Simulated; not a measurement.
**Run report: CH₄NSi (charge −1), single-point calculation**

The run: single-point calculation of CH₄NSi, charge −1, SMILES [N-]=C[SiH3]. Method and program: RKS PBE0-D4/def2-TZVPPD.

The geometry is a minimum found at another level. The geometry comes from this level: PBE0-D4/def2-TZVPD.

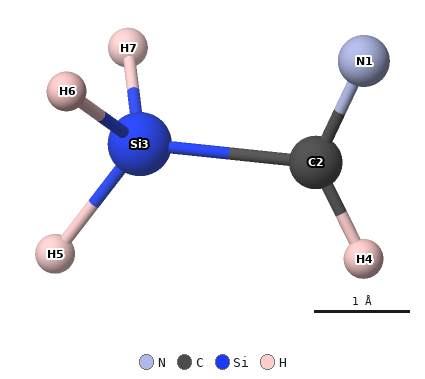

Fig. 1: The structure as given in the input (ball-and-stick view, seen at a tilt; atoms are numbered from 1 in the order of the input). Bond lengths as drawn: C–H 1.13 Å, C–N 1.24 Å, C–Si 1.93 Å and H–Si 1.50 to 1.54 Å.

Input
```yaml
crystal:
  periodic: [false, false, false]
  atoms:
    - {symbol: N, position_ang: [-0.251107, -1.676970, 1.080531]}
    - {symbol: C, position_ang: [-0.563532, -1.081553, 0.041553]}
    - {symbol: Si, position_ang: [0.286235, 0.640939, -0.102128]}
    - {symbol: H, position_ang: [-1.261022, -1.442199, -0.776844]}
    - {symbol: H, position_ang: [0.087440, 1.609333, -1.282598]}
    - {symbol: H, position_ang: [-0.072834, 1.478281, 1.088210]}
    - {symbol: H, position_ang: [1.774822, 0.472179, -0.048724]}
basis:
  gaussian: {orbitals: "def2-TZVPPD.json"}
total_charge: -1
hamiltonian: {xc: pbe0, dispersion: d4}
output: {orbitals: {seedname: orbitals}}
```

Machine: 2 threads of Arm Neoverse V1, 23 GiB of memory available, shared host.

Launch command:
```bash
dft run in.yaml --threads 2 --pin off --events-out ev --progress --plain --max-ram 4352MiB
```

Log
```
Functional definition: PBE0
  name "PBE0"
  cite "Adamo & Barone, J. Chem. Phys. 110, 6158 (1999) doi:10.1063/1.478522"
  cite "Perdew, Burke & Ernzerhof, Phys. Rev. Lett. 77, 3865 (1996) doi:10.1103/PhysRevLett.77.3865"
  parent pbe
  parameter a = 0.25
  parameter kappa = 0.804
  parameter beta = 0.06672455060314922
  exchange = (1 - a)*pbe_x(kappa = kappa, mu = beta*pi^2/3) + a*exact_x
  correlation = pbe_c(beta = beta)
911 factors; their error is unknown
mean field evaluation 1: about -10461.1768 eV, gradient 2.8e1 eV
mean field evaluation 2: about -10448.7370 eV, gradient 7.2e1 eV
mean field evaluation 4: about -10463.0320 eV, gradient 3.4e0 eV
mean field evaluation 8: about -10463.0581 eV, gradient 2.4e-1 eV
mean field evaluation 16: about -10463.0783 eV, gradient 9.1e-5 eV
mean field -10463.07832414 eV, -384.5110362831 hartree, gradient 1.4e-5 eV, S^2 0.000000; 0 other end points of the search recorded, 0 dependent functions left out
reference -10463.07836464 eV, -384.5110377711 hartree; 16, 16 occupied and 174, 174 virtual orbitals, 911 factors
Total energy: -10463.19665310 eV, -384.5153847919 hartree
```

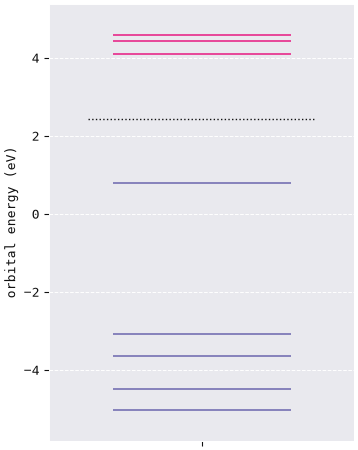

Fig. 2: Orbital energies near the frontier; the dotted line parts filled from empty levels, and levels within 0.02 eV of each other stand side by side. Highest filled 0.79 eV, lowest empty 4.10 eV, 3.31 eV apart.

Key numbers

- outcome: converged
- total energy: −10463.1967 eV
- mean-field energy: −10463.0784 eV
- dispersion energy: −0.1183 eV
- SCF solution under orbital rotations: stable
- HOMO: 0.79 eV
- LUMO: 4.10 eV
- wall time: 4.3 s (CPU time 7.1 s)
- peak memory: 0.35 GiB

Remarks

The highest filled orbital lies above zero: either the extra electron isn't bound at this level, or the self-interaction error of the functional lifts the level.
